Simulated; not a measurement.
# V_O (site 1) (−1) in a 56-atom cell of NbPO5 (P4/nmm)

One charge state (−1) of a vacancy in NbPO5 (P4/nmm), run in a cell of 56 host atoms with 1 O taken out.

Program: an electronic-structure code. Level of theory: plane-wave PAW DFT, PBEsol; relaxation and single points of a defect supercell at fixed charge in a uniform background. Results are calculated unless marked as measured.

### Step 1. Set-up

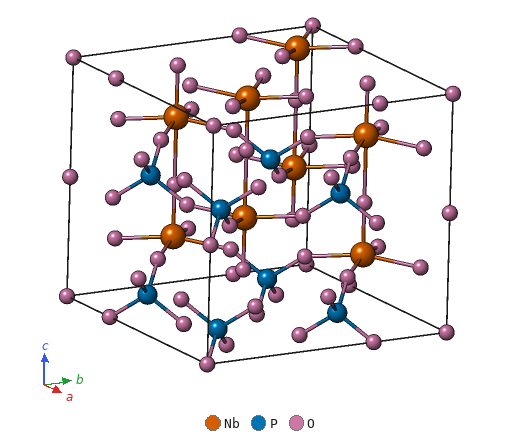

The cell as given, slightly off an axis (niobium orange, phosphorus blue, oxygen pink). Bonds to atoms that aren't drawn are left out. Some periodic images of atoms are drawn too.

The cell holds 55 atoms: 8 Nb, 8 P and 39 O. Cell: a = 9.119 Å, b = 9.119 Å, c = 8.146 Å, α = 90.0°, β = 90.0°, γ = 90.0°. It derives from NbPO5 (space group P4/nmm). Nearest the centre at fractional (0.598, 0.402, 0.642): P34 at 1.54 Å, Nb30 at 1.98 Å, O37 at 2.50 Å, O40 at 2.50 Å, O54 at 2.52 Å, O53 at 2.78 Å, O51 at 2.78 Å, O16 at 2.82 Å. The cell carries charge −1.

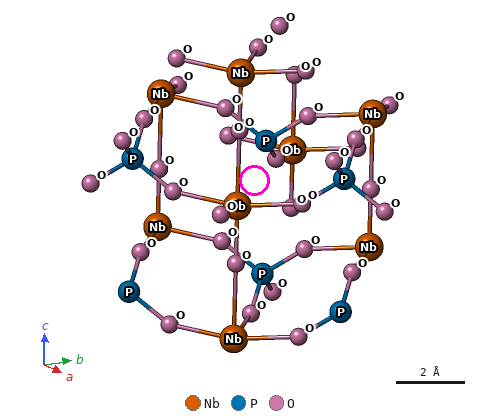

The atoms within 5 Å of the centre. A ring marks the centre wherever it is empty. Bonds to atoms that aren't drawn are left out.

As a file:

```xyz
55
Lattice="6.4483 6.4483 0.0000 -6.4483 6.4483 0.0000 0.0000 0.0000 8.1461" Properties=species:S:1:pos:R:3 pbc="T T T"
Nb   -3.2242    6.4483    0.9018
Nb    3.2242    6.4483    0.9018
Nb    0.0000    3.2242    3.1712
Nb    0.0000    9.6725    3.1712
P     0.0000    0.0000    2.0365
P     0.0000    6.4483    2.0365
P    -3.2242    3.2242    2.0365
P     3.2242    3.2242    2.0365
O     0.0000    5.1904    2.9175
O     0.0000   11.6387    2.9175
O     0.0000    1.2580    2.9175
O     0.0000    7.7063    2.9175
O     0.0000    3.2242    0.8671
O     0.0000    9.6725    0.8671
O    -3.2242    6.4483    3.2059
O     3.2242    6.4483    3.2059
O    -1.9662    3.2242    2.9175
O    -1.9662    9.6725    2.9175
O     1.9662    3.2242    2.9175
O     1.9662    9.6725    2.9175
O    -5.1904    6.4483    1.1555
O     1.2580    6.4483    1.1555
O    -3.2242    8.4145    1.1555
O     3.2242    8.4145    1.1555
O    -3.2242    4.4821    1.1555
O     3.2242    4.4821    1.1555
O    -1.2580    6.4483    1.1555
O     5.1904    6.4483    1.1555
Nb   -3.2242    6.4483    4.9749
Nb    3.2242    6.4483    4.9749
Nb    0.0000    3.2242    7.2442
Nb    0.0000    9.6725    7.2442
P     0.0000    0.0000    6.1096
P     0.0000    6.4483    6.1096
P    -3.2242    3.2242    6.1096
P     3.2242    3.2242    6.1096
O     0.0000    5.1904    6.9906
O     0.0000   11.6387    6.9906
O     0.0000    1.2580    6.9906
O     0.0000    7.7063    6.9906
O     0.0000    3.2242    4.9402
O     0.0000    9.6725    4.9402
O    -3.2242    6.4483    7.2789
O     3.2242    6.4483    7.2789
O    -1.9662    3.2242    6.9906
O    -1.9662    9.6725    6.9906
O     1.9662    3.2242    6.9906
O     1.9662    9.6725    6.9906
O    -5.1904    6.4483    5.2285
O    -3.2242    8.4145    5.2285
O     3.2242    8.4145    5.2285
O    -3.2242    4.4821    5.2285
O     3.2242    4.4821    5.2285
O    -1.2580    6.4483    5.2285
O     5.1904    6.4483    5.2285
```

Screening for the image-charge correction: ε∞ = (4.22, 4.22, 4.06), ε0 = (14.19, 14.19, 7.81), computed on the host (DFPT, PBEsol).

The cell's shortest repeat is 8.1 Å.

Spin is on, and the cell's moment is fixed at 1 μB.

### Step 2. Relaxation, PBEsol

Each atom starts 0.05 Å or so off its site in a random direction: a symmetric start keeps its symmetry, and would miss off-centre moves and Jahn–Teller distortions. Forces are taken at the zone centre alone. The cell holds 1 electron more than the neutral one, with a uniform background that keeps it neutral on the whole. The electron count is odd, so at least one spin is unpaired; this run locks the moment at 1 μB.

A first try with fixed occupations did not converge (80 cycles in all, 38 s). This run has a Fermi–Dirac width of 0.01 eV.

Contents of qm1_M1.relax_smeared/input.yaml:

```yaml
crystal:
  lattice:
    - [6.44834413, 6.44834413, 0.0]
    - [-6.44834413, 6.44834413, 0.0]
    - [0.0, 0.0, 4.0730385]
  atoms:
    - { symbol: Nb, position: [0.25, 0.75, 0.22141406] }
    - { symbol: Nb, position: [0.75, 0.25, 0.22141406] }
    - { symbol: Nb, position: [0.25, 0.25, 0.77858594] }
    - { symbol: Nb, position: [0.75, 0.75, 0.77858594] }
    - { symbol: P, position: [0.0, 0.0, 0.5] }
    - { symbol: P, position: [0.5, 0.5, 0.5] }
    - { symbol: P, position: [0.0, 0.5, 0.5] }
    - { symbol: P, position: [0.5, 0.0, 0.5] }
    - { symbol: O, position: [0.40245817, 0.40245817, 0.7163047] }
    - { symbol: O, position: [0.90245817, 0.90245817, 0.7163047] }
    - { symbol: O, position: [0.09754183, 0.09754183, 0.7163047] }
    - { symbol: O, position: [0.59754183, 0.59754183, 0.7163047] }
    - { symbol: O, position: [0.25, 0.25, 0.21289873] }
    - { symbol: O, position: [0.75, 0.75, 0.21289873] }
    - { symbol: O, position: [0.25, 0.75, 0.78710127] }
    - { symbol: O, position: [0.75, 0.25, 0.78710127] }
    - { symbol: O, position: [0.09754183, 0.40245817, 0.7163047] }
    - { symbol: O, position: [0.59754183, 0.90245817, 0.7163047] }
    - { symbol: O, position: [0.40245817, 0.09754183, 0.7163047] }
    - { symbol: O, position: [0.90245817, 0.59754183, 0.7163047] }
    - { symbol: O, position: [0.09754183, 0.90245817, 0.2836953] }
    - { symbol: O, position: [0.59754183, 0.40245817, 0.2836953] }
    - { symbol: O, position: [0.40245817, 0.90245817, 0.2836953] }
    - { symbol: O, position: [0.90245817, 0.40245817, 0.2836953] }
    - { symbol: O, position: [0.09754183, 0.59754183, 0.2836953] }
    - { symbol: O, position: [0.59754183, 0.09754183, 0.2836953] }
    - { symbol: O, position: [0.40245817, 0.59754183, 0.2836953] }
    - { symbol: O, position: [0.90245817, 0.09754183, 0.2836953] }
  supercell: [1, 1, 2]
  defects: [{ vacancy: 49 }]
total_charge: -1
basis:
  ecutwfc: 420
  xc_grid: 2
hamiltonian:
  xc: pbesol
kpoints:
  mp_grid: { grid: [1, 1, 1] }
magnetization:
  spin_polarized: true
  initial_magnetization: 1
  spin_locking: { lock_magnetization: hard }
scf:
  occupations: { method: fermi_dirac, width: 0.01 }
  max_iter: 80
output:
  forces: true
  charged_corrections: { epsilon: [4.22, 4.22, 4.06], static_epsilon: [14.19, 14.19, 7.81] }
relax:
  f_tol: 0.02
  max_steps: 80
  random_displacement: { amplitude: 0.05, seed: 8119 }
checkpoint:
  write: "../qm1_M1.relax_smeared.run"
  compress: false
  write_wavefunctions: true
  write_every: 100000
```

On the command line:

```bash
$ dft run input.yaml --threads 4 --pin off --max-ram 6594MiB --backend cpu --events-out ev --progress --plain --runs-dir out
```

Numbers of over 12 decimals in the logs are rounded to 6 here.

Output:

```text
[... repeated set-up lines and file paths are left out, and long positions are rounded to six places ...]
Engine: dft, aarch64-unknown-linux-gnu
Pseudopotentials: kind: paw
Pseudopotential: Nb, paw, valence charge 13, recommended cutoff 420 eV (normal), Nb.paw
Pseudopotential: P, paw, valence charge 5, recommended cutoff 420 eV (normal), P.paw
Pseudopotential: O, paw, valence charge 6, recommended cutoff 420 eV (normal), O.paw
Functional definition: PBEsol
  exchange = pbesol_x
  correlation = pbesol_c
Crystal: 55 atoms, lattice volume = 677.446 Å³
Basis set: ecut = 420 eV, 13311 PW (Γ), exchange–correlation on 128×128×120 points (8 copies of the dense FFT grid, shifted against one another)
Bands: 245, of which v1, the nominal top of the filled ones, is band 190 counted from 1 (189 counted from 0)
Symmetry: 1 space group operations
k-points: 1
Non-local potential: Nb, projectors of the file, l = 0: 3, l = 1: 2, l = 2: 2, l = 3: 1
Non-local potential: P, projectors of the file, l = 0: 2, l = 1: 2, l = 2: 2
Non-local potential: O, projectors of the file, l = 0: 2, l = 1: 2, l = 2: 1
PAW form: soft (Blöchl's): semilocal exchange-correlation on the pseudo side does not see the compensation charge
PAW frozen core: Nb, regenerated for the run's functional, and the local potential with it (the file was generated under x = pbe(κ = 0.804, μ = 0.219515), c = pbe(β = 0.066725))
PAW frozen core: P, regenerated for the run's functional, and the local potential with it (the file was generated under x = pbe(κ = 0.804, μ = 0.219515), c = pbe(β = 0.066725))
PAW frozen core: O, regenerated for the run's functional, and the local potential with it (the file was generated under x = pbe(κ = 0.804, μ = 0.219515), c = pbe(β = 0.066725))
PAW one-centre angular grid: Nb, 590 points (default); XC on 64 Gauss nodes
PAW one-centre angular grid: P, 110 points (default); XC on 64 Gauss nodes
PAW one-centre angular grid: O, 110 points (default); XC on 64 Gauss nodes
Initial density: superposition of atomic densities (chi_scale 0.1, normalization cell, long waves kept (reshape's long-wave potential 0.18 eV rms))
Starting moments: Σ|m| = 1 μB on 55 of 55 sites
Initial wavefunctions: pseudopotential atomic-orbital guess
Functional: x = pbesol(κ = 0.804, μ = 0.123457), c = pbesol(β = 0.046)
SCF iter   1: F=—  HF=-63625.207622 eV  |F-HF|=—  |Δ(HF+E_count)|=         —  Δρ=3.64e-2 (↑3.64e-2 ↓3.57e-2)  dr2=5.78e1  dr2_m=6.29e-2  M=1.000 μB ∫|m|=1.049 μB  β_m=0.30  ethr=3.10e-3  ⟨swp⟩=8.0  Hψ=2216  notcnv=0  defer=2
preconditioner: auto → Resta (q_TF=auto, 2.477 Å⁻¹)  ε∞=5.0  [insulator: Δε(μ)=0.044 eV  Ē_g=12.699 eV  σ=0.010 eV  W_gap=0.80  n_scr=162 (ndim 8)  ℏωp=25.3 eV  f_vac=0.003  D(μ)=20.13/eV (n_scr^D=154)  ε∞_Penn≈5.0]
spin=Collinear: Resta preconditioning applied to the charge; magnetization (m = ρ↑ − ρ↓) channel mixes plain (no charge-response kernel on spin).
SCF iter   2: F=—  HF=-63687.286712 eV  |F-HF|=—  |Δ(HF+E_count)|=    6.21e1  Δρ=2.54e-2 (↑2.52e-2 ↓2.54e-2)  dr2=1.98e1  dr2_m=3.53e-2  M=1.000 μB ∫|m|=1.045 μB  β_m=0.51  ethr=3.10e-3  ⟨swp⟩=3.0  Hψ=831  notcnv=0  defer=85
SCF iter   3: F=—  HF=-63771.765711 eV  |F-HF|=—  |Δ(HF+E_count)|=    8.45e1  Δρ=1.21e-2 (↑1.14e-2 ↓1.21e-2)  dr2=3.46e0  dr2_m=5.67e-3  M=1.000 μB ∫|m|=1.052 μB  β_m=0.76  ethr=3.10e-3  ⟨swp⟩=3.0  Hψ=877  notcnv=0  defer=85
SCF iter   4: F=—  HF=-63781.008398 eV  |F-HF|=—  |Δ(HF+E_count)|=    9.24e0  Δρ=5.38e-3 (↑4.96e-3 ↓5.38e-3)  dr2=8.62e-1  dr2_m=2.49e-3  M=1.000 μB ∫|m|=1.069 μB  β_m=0.77  ethr=9.13e-4  ⟨swp⟩=3.5  Hψ=821  notcnv=0  defer=86
SCF iter   5: F=—  HF=-63781.390152 eV  |F-HF|=—  |Δ(HF+E_count)|=   3.82e-1  Δρ=1.34e-3 (↑1.34e-3 ↓1.10e-3)  dr2=2.85e-2  dr2_m=1.19e-3  M=1.000 μB ∫|m|=1.120 μB  β_m=0.79  ethr=2.27e-4  ⟨swp⟩=3.0  Hψ=885  notcnv=0  defer=92
SCF iter   6: F=—  HF=-63781.417410 eV  |F-HF|=—  |Δ(HF+E_count)|=         —  Δρ=9.03e-4 (↑9.03e-4 ↓4.11e-4)  dr2=1.16e-2  dr2_m=1.45e-3  M=1.000 μB ∫|m|=1.164 μB  β_m=0.79  ethr=7.53e-6  ⟨swp⟩=3.0  Hψ=873  notcnv=0  defer=92
SCF iter   7: F=—  HF=-63781.419425 eV  |F-HF|=—  |Δ(HF+E_count)|=   2.01e-3  Δρ=3.31e-4 (↑3.31e-4 ↓2.16e-4)  dr2=1.72e-3  dr2_m=1.23e-4  M=1.000 μB ∫|m|=1.173 μB  β_m=0.77  ethr=3.06e-6  ⟨swp⟩=2.5  Hψ=875  notcnv=0  defer=92
SCF iter   8: F=—  HF=-63781.420287 eV  |F-HF|=—  |Δ(HF+E_count)|=   8.62e-4  Δρ=1.21e-4 (↑1.21e-4 ↓9.20e-5)  dr2=3.49e-4  dr2_m=1.60e-5  M=1.000 μB ∫|m|=1.177 μB  β_m=0.89  ethr=4.54e-7  ⟨swp⟩=2.0  Hψ=871  notcnv=0  defer=92
SCF iter   9: F=—  HF=-63781.420519 eV  |F-HF|=—  |Δ(HF+E_count)|=   2.32e-4  Δρ=7.22e-5 (↑7.22e-5 ↓5.86e-5)  dr2=9.48e-5  dr2_m=3.49e-6  M=1.000 μB ∫|m|=1.180 μB  β_m=0.80  ethr=9.21e-8  ⟨swp⟩=2.5  Hψ=873  notcnv=0  defer=92
SCF iter  10: F=—  HF=-63781.420547 eV  |F-HF|=—  |Δ(HF+E_count)|=   2.78e-5  Δρ=2.42e-5 (↑2.42e-5 ↓1.63e-5)  dr2=1.18e-5  dr2_m=4.62e-7  M=1.000 μB ∫|m|=1.181 μB  β_m=0.90  ethr=2.50e-8  ⟨swp⟩=3.0  Hψ=848  notcnv=0  defer=92
SCF iter  11: F=—  HF=-63781.420556 eV  |F-HF|=—  |Δ(HF+E_count)|=   9.11e-6  Δρ=8.56e-6 (↑8.56e-6 ↓7.02e-6)  dr2=1.37e-6  dr2_m=4.46e-8  M=1.000 μB ∫|m|=1.181 μB  β_m=0.89  ethr=3.10e-9  ⟨swp⟩=3.0  Hψ=937  notcnv=0  defer=92
SCF iter  12: F=—  HF=-63781.420557 eV  |F-HF|=—  |Δ(HF+E_count)|=   8.13e-7  Δρ=3.90e-6 (↑3.90e-6 ↓2.72e-6)  dr2=3.01e-7  dr2_m=1.26e-8  M=1.000 μB ∫|m|=1.181 μB  β_m=0.91  ethr=3.61e-10  ⟨swp⟩=2.0  Hψ=861  notcnv=0  defer=92
SCF iter  13: F=-63781.420557 eV  HF=-63781.420557 eV  |F-HF|=2.00e-7  |Δ(HF+E_count)|=   1.50e-7  Δρ=3.26e-6 (↑3.26e-6 ↓2.18e-6)  dr2=2.48e-7  dr2_m=9.10e-9  M=1.000 μB ∫|m|=1.181 μB  ethr=7.93e-11  ⟨swp⟩=2.0  Hψ=1307  notcnv=0
SCF 1 converged in 13 iterations: F = -63781.420557 eV  dr2 = 2.48e-7
  greatest PAW one-centre occupation: 0.998 electrons in one spin orbital (limit 2), on the Nb atom at site 31 (counted from 0), in its partial waves of l = 0
relax step   1: F+E_penalty+E_count = -63781.42055669 eV  Δ(F+E_penalty+E_count) = +0.000e0 eV  max|allowed force component| = 6.339e0 eV/Å  Δτ_max = 0.0000 Å  (13 SCF iters, dr2 threshold 1.00e-5 eV, accepted)
[... the SCF cycles and remarks between the steps are left out from here to the last step ...]
relax step   2: F+E_penalty+E_count = -63783.16997576 eV  Δ(F+E_penalty+E_count) = -1.749e0 eV  max|allowed force component| = 3.444e0 eV/Å  Δτ_max = 0.1869 Å  (8 SCF iters, dr2 threshold 1.00e-4 eV, accepted)
relax step   3: F+E_penalty+E_count = -63783.88651947 eV  Δ(F+E_penalty+E_count) = -7.165e-1 eV  max|allowed force component| = 8.719e-1 eV/Å  Δτ_max = 0.1944 Å  (8 SCF iters, dr2 threshold 1.00e-4 eV, accepted)
[...]
SCF iter   2: F=—  HF=-63784.103066 eV  |F-HF|=—  |Δ(HF+E_count)|=   1.62e-3  Δρ=2.04e-4 (↑2.04e-4 ↓2.03e-4)  dr2=4.70e-4  dr2_m=3.88e-6  M=1.000 μB ∫|m|=1.171 μB  β_m=0.65  ethr=6.98e-7  ⟨swp⟩=2.0  Hψ=819  notcnv=0  defer=95
SCF iter   3: F=—  HF=-63784.103034 eV  |F-HF|=—  |Δ(HF+E_count)|=   3.18e-5  Δρ=3.90e-5 (↑3.90e-5 ↓3.81e-5)  dr2=2.87e-5  dr2_m=1.79e-7  M=1.000 μB ∫|m|=1.171 μB  β_m=0.65  ethr=1.24e-7  ⟨swp⟩=2.0  Hψ=799  notcnv=0  defer=95
SCF iter   4: F=—  HF=-63784.103036 eV  |F-HF|=—  |Δ(HF+E_count)|=   1.50e-6  Δρ=1.46e-5 (↑1.46e-5 ↓1.30e-5)  dr2=4.35e-6  dr2_m=6.75e-8  M=1.000 μB ∫|m|=1.171 μB  β_m=0.81  ethr=7.58e-9  ⟨swp⟩=3.0  Hψ=813  notcnv=0  defer=95
SCF iter   5: F=—  HF=-63784.103038 eV  |F-HF|=—  |Δ(HF+E_count)|=   1.99e-6  Δρ=4.27e-6 (↑4.27e-6 ↓4.10e-6)  dr2=4.85e-7  dr2_m=2.51e-9  M=1.000 μB ∫|m|=1.171 μB  β_m=0.88  ethr=1.15e-9  ⟨swp⟩=3.0  Hψ=903  notcnv=0  defer=95
SCF iter   6: F=—  HF=-63784.103038 eV  |F-HF|=—  |Δ(HF+E_count)|=   1.04e-7  Δρ=2.68e-6 (↑2.68e-6 ↓1.47e-6)  dr2=7.91e-8  dr2_m=1.10e-8  M=1.000 μB ∫|m|=1.171 μB  β_m=0.93  ethr=1.28e-10  ⟨swp⟩=3.0  Hψ=804  notcnv=0  defer=95
SCF iter   7: F=—  HF=-63784.103038 eV  |F-HF|=—  |Δ(HF+E_count)|=   7.70e-8  Δρ=1.83e-6 (↑1.83e-6 ↓7.52e-7)  dr2=5.53e-8  dr2_m=4.78e-9  M=1.000 μB ∫|m|=1.171 μB  β_m=0.96  ethr=2.09e-11  ⟨swp⟩=3.0  Hψ=912  notcnv=0  defer=95
SCF iter   8: F=—  HF=-63784.103038 eV  |F-HF|=—  |Δ(HF+E_count)|=   2.23e-8  Δρ=6.44e-7 (↑6.44e-7 ↓5.11e-7)  dr2=1.28e-8  dr2_m=1.73e-10  M=1.000 μB ∫|m|=1.171 μB  β_m=0.98  ethr=1.46e-11  ⟨swp⟩=2.0  Hψ=855  notcnv=0  defer=95
SCF iter   9: F=—  HF=-63784.103038 eV  |F-HF|=—  |Δ(HF+E_count)|=  1.38e-10  Δρ=3.90e-7 (↑3.90e-7 ↓1.98e-7)  dr2=1.80e-9  dr2_m=2.32e-10  M=1.000 μB ∫|m|=1.171 μB  β_m=0.98  ethr=3.38e-12  ⟨swp⟩=3.0  Hψ=928  notcnv=0  defer=95
iter 10 did not close the SCF: its close was put off for a magnetic moment that had not settled (scf_convergence_deferred on its scf_iter line)
SCF iter  10: F=-63784.103038 eV  HF=-63784.103038 eV  |F-HF|=4.57e-8  |Δ(HF+E_count)|=   3.49e-9  Δρ=1.64e-6 (↑1.64e-6 ↓1.67e-7)  dr2=5.29e-8  dr2_m=3.88e-9  M=1.000 μB ∫|m|=1.171 μB  β_m=0.95  ethr=1.00e-12  ⟨swp⟩=1.5  Hψ=1354  notcnv=0
SCF iter  11: F=-63784.103038 eV  HF=-63784.103038 eV  |F-HF|=2.60e-9  |Δ(HF+E_count)|=   1.80e-9  Δρ=3.87e-7 (↑3.87e-7 ↓5.90e-8)  dr2=3.03e-9  dr2_m=2.11e-10  M=1.000 μB ∫|m|=1.171 μB  ethr=1.00e-12  ⟨swp⟩=1.0  Hψ=1083  notcnv=0
SCF 14 converged in 11 iterations: F = -63784.103038 eV  dr2 = 3.03e-9
relax step  14: F+E_penalty+E_count = -63784.10303787 eV  Δ(F+E_penalty+E_count) = -3.851e-4 eV  max|allowed force component| = 1.047e-2 eV/Å  Δτ_max = 0.0086 Å  (11 SCF iters, accepted)
NSCF: frozen V_eff on 1 k-points
the band table was solved once a step of the walk had ended and its energy, with any forces and stress, was formed, with the checks that follow a solve (2122 applications of the Hamiltonian). They found nothing against the state; [...]
SCF converged after 11 iterations
Stability checked in part: among states of this total moment the steps that led to this state did not find it unstable. No probe was made; neither looks for a lower state of another moment (fixed_total_moment; see scf.lower_state_search)
Magnetization: 1.0000 μB (190.0000 up, 189.0000 down)
Absolute magnetization: 1.1738 μB (∫|ρ↑−ρ↓|, with the PAW one-centre terms)
Spin contamination: 0.0026 ħ² per cell (⟨S²⟩ above its minimum at these occupations)
Per-site moments (μB) at R_I (Å): [(0.068405, 0.727372), (0.108550, 0.736523), (0.00888513, 0.723476), [... 52 left out ...]
Free energy (F): -63784.103038 eV
Harris-Foulkes:  -63784.103038 eV  (|F-HF|=2.60e-9)
Internal energy: -63784.099015 eV  (E = F + TS)
E sigma→0 (E₀):  -63784.101026 eV
Entropy (-TS):   -0.004023 eV (-0.073 meV/atom)
Fermi energy:    8.748493 (↑ 8.748847, ↓ 7.437015) eV
--- Per-component energies (eV) ---
  E_band       = -2411.180209
  E_kinetic    = 10649.452678
  E_local      = -25658.338395  (includes V_loc(G=0)·N_el)
  E_nonlocal   = 3072.408618
  E_hartree    = 8849.169695
  E_xc         = -4734.570028
  E_vxc        = -5842.152391  (∫ρ·V_xc dr)
  E_paw        = -34522.681519  (= ΣΔE_a)
  E_vpaw       = -2330.987045  (= ΣTr[D̂ρ^β])
  E_aug_tail   = 0.096703  (compensation charges beyond the density's cutoff)
  E_ewald      = -21442.891434
  E_core_change = 3.254668  (= ΣΔE_core)
  E_smearing   = -0.004023  (= −TS)
  E_closure    = 0.000000  (closes the sum)
  E_deformation_potential = -14.126308  (in the stress; not in F)
  Σ components = -63784.103038   (vs F -63784.103038, Δ=0.00e0)
--- Forces (eV/Å), atoms counted from 1 ---
  atom   1  Nb     0.00298043     0.00153164    -0.00422340
  atom   2  Nb    -0.00327057    -0.00033343    -0.00262919
  [... 9 atoms left out ...]
  atom  12  O     -0.00003579    -0.00113399     0.00150784
  [... 3 atoms left out ...]
  atom  16  O     -0.00051206     0.00045818    -0.00194471
  [... 13 atoms left out ...]
  atom  30  Nb    -0.00144381    -0.00038258     0.00741243
  [... 3 atoms left out ...]
  atom  34  P      0.00685134    -0.00006005    -0.01046654
  [... 2 atoms left out ...]
  atom  37  O     -0.00065520    -0.00242690     0.00286516
  [... 2 atoms left out ...]
  atom  40  O     -0.00068847     0.00007535     0.00315432
  [... 3 atoms left out ...]
  atom  44  O      0.00528020    -0.00020774    -0.00111021
  [... 6 atoms left out ...]
  atom  51  O     -0.00526826    -0.00188598     0.00132693
  [... 1 atom left out ...]
  atom  53  O     -0.00474464     0.00167470     0.00159793
  atom  54  O     -0.00300549    -0.00025238    -0.00107676
  [... 1 atom left out ...]
  max |Σ_I F_I| component: 3.91e-6 eV/Å
--- Charged-cell corrections in eV (Makov–Payne, q = -1.000 e, ε = [14.190, 14.190, 7.810]) ---
  F (periodic)     = -63784.103038  (uncorrected; the corrections below are reported, never added to it)
  E_corr1          = +0.197623  (monopole, q²α_M/2ε̄L, of the cell on which ε is isotropic)
  F Makov-Payne    = -63783.905415  (F + E_corr1; no measured alignment; for a localised charge, not one spread in a band: unchecked)
  no potential alignment in this run, which stands beside a crystal: run the host's input off dft write-host-input, and read the two finished runs by dft place-levels (neither reads a slab, a wire or a sheet, whose cell leaves a vacuum)
--- Band table (eV) ---
  k-point 0 ↑: bands = ["-49.0814", "-49.0814", "-48.9908", "-48.9904", [... 237 left out ...] "15.6264", "15.6453", "15.7289", "15.7649"]
  k-point 0 ↓: bands = ["-49.0672", "-49.0672", "-48.9873", "-48.9869", [... 237 left out ...] "15.6474", "15.6723", "15.7457", "15.7873"]
--- Relaxed structure (14 steps of the walk, 11 accepted, 0 SCFs on fresh bases) ---
  F+E_penalty+E_count = -63784.10303787 eV   max|allowed force component| = 1.047e-2 eV/Å
  atoms:
    - { symbol: Nb, position: [0.249800, 0.749401, 0.108448] }
    - { symbol: Nb, position: [0.747078, 0.252129, 0.108747] }
    [... 9 atoms left out ...]
    - { symbol: O, position: [0.598068, 0.595495, 0.360728] }
    [... 3 atoms left out ...]
    - { symbol: O, position: [0.720121, 0.279159, 0.408603] }
    [... 13 atoms left out ...]
    - { symbol: Nb, position: [0.751060, 0.248255, 0.620446] }
    [... 3 atoms left out ...]
    - { symbol: P, position: [0.520105, 0.479215, 0.727218] }
    [... 2 atoms left out ...]
    - { symbol: O, position: [0.409677, 0.391545, 0.844364] }
    [... 2 atoms left out ...]
    - { symbol: O, position: [0.607975, 0.589484, 0.844374] }
    [... 3 atoms left out ...]
    - { symbol: O, position: [0.730217, 0.268976, 0.891190] }
    [... 6 atoms left out ...]
    - { symbol: O, position: [0.900102, 0.406170, 0.647836] }
    [... 1 atom left out ...]
    - { symbol: O, position: [0.593342, 0.099000, 0.647739] }
    - { symbol: O, position: [0.409279, 0.590243, 0.638485] }
    [... 1 atom left out ...]
```

Elapsed: 2.5 min, on 4 threads of Arm Neoverse V2, shared host; peak memory 1.3 GiB.

(Part 1 of 2 ends here.)

[Logs are printed without paths, hosts, clocks, repeated set-up lines and the standing remarks that a program may print on its own settings, such as how far it seeks lower states.]

[Hosts, paths, dates, database ids (printed as entryN), source tags and the programs' standing remarks are cut or masked in the printed files.]

[A defect's name tells the site on which it was built; relaxed atoms can leave that site.]

[For some hosts the program warned that the k-mesh of the response run may be too coarse for force constants and the static dielectric constant; such warnings are not shown here.]
